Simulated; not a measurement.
# A series of single points on AlCu

System: AlCu (P4mm, 2 atoms in the cell).
Method: DFT PBEsol, scalar-relativistic, plane waves, PAW, PAW set soft_1, no spin polarisation.

The 5 runs differ only in the geometry, by an even scaling of the cell at fixed fractional positions. The structure derives from a Materials Project entry.

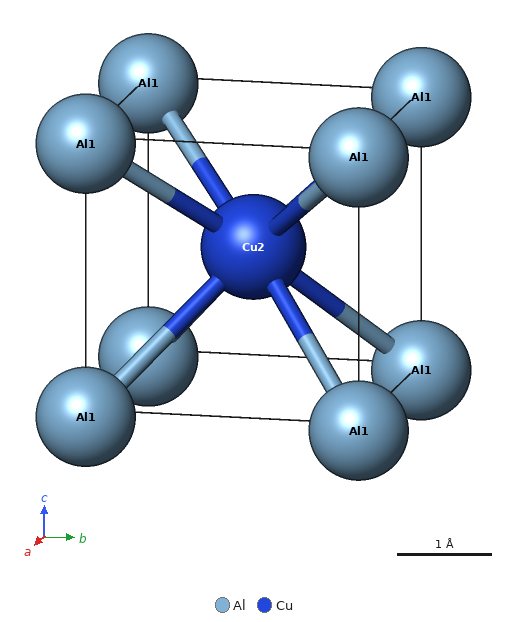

Figure 1. The structure of run 3 (ball-and-stick view of the cell of the calculation, set on other vectors, seen slightly off an axis; atoms are numbered from 1 in the order of the input).

## Input of run 3
```yaml
crystal:
  lattice:
    - [2.9805308483, 0.0, 0.0]
    - [0.0, 2.9805308483, 0.0]
    - [0.0, 0.0, 2.9805308483]
  atoms:
    - { symbol: Al, position: [-0.0259472604, 0.0, 0.0] }
    - { symbol: Cu, position: [0.5110171687, 0.5, 0.5] }
basis:
  ecutwfc: 520.0
kpoints:
  mp_grid: { grid: [16, 16, 16] }
hamiltonian:
  xc: pbesol
  pseudopotentials: { kind: paw, paw: { folder: soft_1 } }
scf:
  occupations: { method: gaussian, width: 0.15 }
output:
  forces: true
  stress: true
  eigenvalues: true
```

Command:
```bash
dft run input.yaml --threads 1 --pin off --max-ram 2048MiB --backend cpu --events-out ev --progress --plain --runs-dir out
```

Lattice vectors (Å) and fractional positions of run 3:
```
   2.980531    0.000000    0.000000
   0.000000    2.980531    0.000000
   0.000000    0.000000    2.980531
Al -0.025947  0.000000  0.000000
Cu  0.511017  0.500000  0.500000
```

Run 4 differs from it as follows:
```diff
-    - [2.9805308483, 0.0, 0.0]
-    - [0.0, 2.9805308483, 0.0]
-    - [0.0, 0.0, 2.9805308483]
+    - [3.0053612153, 0.0, 0.0]
+    - [0.0, 3.0053612153, 0.0]
+    - [0.0, 0.0, 3.0053612153]
```

## Results, with one run withheld

```tsv
run	volume per atom (Å³)	free energy per atom, from the lowest run given (meV)	pressure (GPa)
1	11.970	36.06	12.38
2	12.915	0.00	0.65
3	13.239	1.83	−2.39
4	13.573	?	?
5	13.908	22.92	−7.46
```

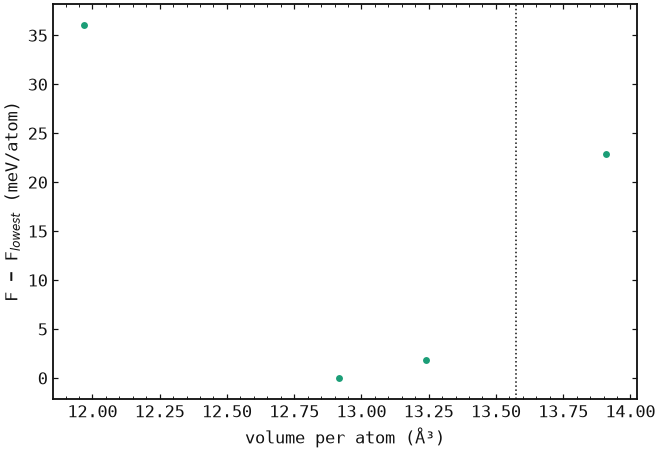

Figure 2. Free energy per atom of the runs given; the dotted line marks run 4.

Estimate the energy of run 4 from the others.

A quadratic polynomial in V^(−2/3) (the Birch–Murnaghan form), fitted to the 4 runs given, misses them by at most 0.07 meV per atom. With x = V^(−2/3) − 0.18109 Å⁻², it reads F = −0.10013 + 72.56 x + 3.5325e+05 x² (meV per atom). At run 4 it gives 9.60 meV per atom, and the run itself gives 9.71. The slope of the fit gives a pressure −dF/dV of −5.12 GPa there, and the run prints −5.11 GPa. The fit has its minimum at 12.988 Å³ per atom, where V d²F/dV² gives 127 GPa. Cell shape and fractional positions are held, so this is the stiffness under even scaling; the relaxed bulk modulus wasn't computed.

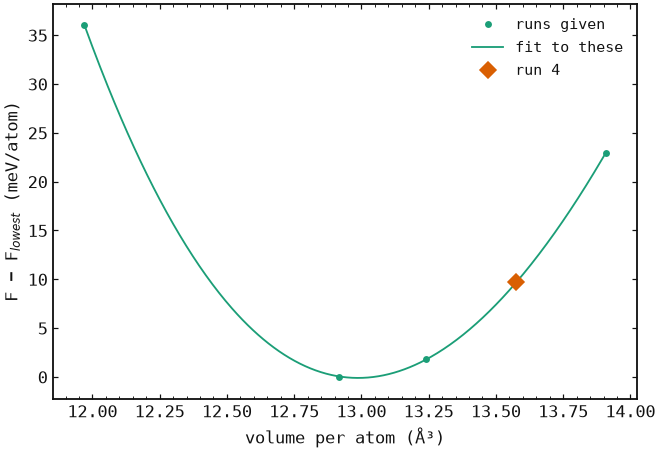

Figure 3. The fit and the withheld run.

## Output, shortened to warnings, some set-up lines, iterations and results (run 4)
```
Warning: [file] the record states the generating functional pbe (its physics header spells it `PBE`), which answers neither for hamiltonian.xc's functional nor for the pbesol family's — results may be inconsistent (PPs are generated against a specific XC)
Warning: [file] the record states the generating functional pbe (its physics header spells it `PBE`), which answers neither for hamiltonian.xc's functional nor for the pbesol family's — results may be inconsistent (PPs are generated against a specific XC)
Basis set: ecut = 520 eV, 739 PW (Γ), exchange–correlation on 48×48×48 points (8 copies of the dense FFT grid, shifted against one another)
Symmetry: 8 space group operations
k-points: 405 of 4096 (time reversal used)
Initial density: superposition of atomic densities (chi_scale 0.1, normalization cell, long waves kept (reshape's long-wave potential 0.00 eV rms))
[...]
SCF iter   1: F=—  HF=-7116.108925 eV  |F-HF|=—  |Δ(HF+E_count)|=         —  Δρ=3.29e-1  dr2=2.01e1  ethr=3.10e-3  ⟨swp⟩=4.1  Hψ=27142  notcnv=0
SCF iter   2: F=—  HF=-7114.370365 eV  |F-HF|=—  |Δ(HF+E_count)|=    1.74e0  Δρ=1.59e-1  dr2=5.26e0  ethr=3.10e-3  ⟨swp⟩=2.5  Hψ=14446  notcnv=0  defer=18
SCF iter   3: F=—  HF=-7113.702506 eV  |F-HF|=—  |Δ(HF+E_count)|=   6.68e-1  Δρ=5.55e-2  dr2=6.00e-1  ethr=3.10e-3  ⟨swp⟩=2.3  Hψ=11300  notcnv=0  defer=18
SCF iter   4: F=—  HF=-7113.608672 eV  |F-HF|=—  |Δ(HF+E_count)|=   9.38e-2  Δρ=1.17e-2  dr2=3.30e-2  ethr=2.73e-3  ⟨swp⟩=2.1  Hψ=10106  notcnv=0  defer=18
SCF iter   5: F=—  HF=-7113.605002 eV  |F-HF|=—  |Δ(HF+E_count)|=   3.67e-3  Δρ=4.85e-3  dr2=4.96e-3  ethr=1.50e-4  ⟨swp⟩=2.1  Hψ=9237  notcnv=0  defer=19
SCF iter   6: F=—  HF=-7113.604241 eV  |F-HF|=—  |Δ(HF+E_count)|=   7.61e-4  Δρ=1.79e-3  dr2=6.64e-4  ethr=2.25e-5  ⟨swp⟩=1.0  Hψ=8147  notcnv=0  defer=19
SCF iter   7: F=—  HF=-7113.604130 eV  |F-HF|=—  |Δ(HF+E_count)|=   1.11e-4  Δρ=4.22e-4  dr2=3.47e-5  ethr=3.02e-6  ⟨swp⟩=1.3  Hψ=6554  notcnv=0  defer=19
SCF iter   8: F=—  HF=-7113.604120 eV  |F-HF|=—  |Δ(HF+E_count)|=   1.02e-5  Δρ=6.16e-6  dr2=3.75e-9  ethr=4.55e-10  ⟨swp⟩=4.6  Hψ=32801  notcnv=0
SCF iter   9: F=-7113.604120 eV  HF=-7113.604120 eV  |F-HF|=5.48e-10  |Δ(HF+E_count)|=   3.52e-9  Δρ=1.65e-6  dr2=6.10e-10  ethr=1.70e-11  ⟨swp⟩=1.0  Hψ=18221  notcnv=0
SCF 1 converged in 9 iterations: F = -7113.604120 eV  dr2 = 6.10e-10
SCF converged after 9 iterations
Free energy (F): -7113.604120 eV
Harris-Foulkes:  -7113.604120 eV  (|F-HF|=5.48e-10)
Internal energy: -7113.597365 eV  (E = F + TS)
E sigma→0 (E₀):  -7113.600742 eV
Entropy (-TS):   -0.006755 eV (-3.378 meV/atom)
Fermi energy:    12.622015 eV
--- Per-component energies (eV) ---
  E_band       = -439.495462
  E_kinetic    = 285.823081
  E_local      = -5684.849097  (includes V_loc(G=0)·N_el)
  E_nonlocal   = 898.611836
  E_hartree    = 2460.563320
  E_xc         = -106.845308
  E_vxc        = -119.397295  (∫ρ·V_xc dr)
  E_paw        = -2233.928693  (= ΣΔE_a)
  E_vpaw       = -740.808892  (= ΣTr[D̂ρ^β])
  E_aug_tail   = 0.000370  (compensation charges beyond the density's cutoff)
  E_ewald      = -2733.198215
  E_core_change = 0.225342  (= ΣΔE_core)
  E_smearing   = -0.006755  (= −TS)
  E_closure    = -0.000000  (closes the sum)
  Σ components = -7113.604120   (vs F -7113.604120, Δ=0.00e0)
--- Forces (eV/Å), atoms counted from 1 ---
  atom   1  Al     0.39448237     0.00000000     0.00000000
  atom   2  Cu    -0.39449836    -0.00000000     0.00000000
  max |Σ_I F_I| component: 1.60e-5 eV/Å
--- Stress (GPa, compression-positive) ---
       -5.359648      -0.000000       0.000000
       -0.000000      -4.983677       0.000000
        0.000000       0.000000      -4.983677
  P = ⅓ Tr σ = -5.1090 GPa (-51.090 kbar)
```

Warnings of the run: the PAW datasets were made with another functional.

Cost: 5 timed runs behind this (PBEsol single point; inputs of 2 atoms) took 40 to 43 s of wall time each (median 43 s), on one thread of Arm Neoverse N1. The hosts were shared with other jobs. The program was a development build.
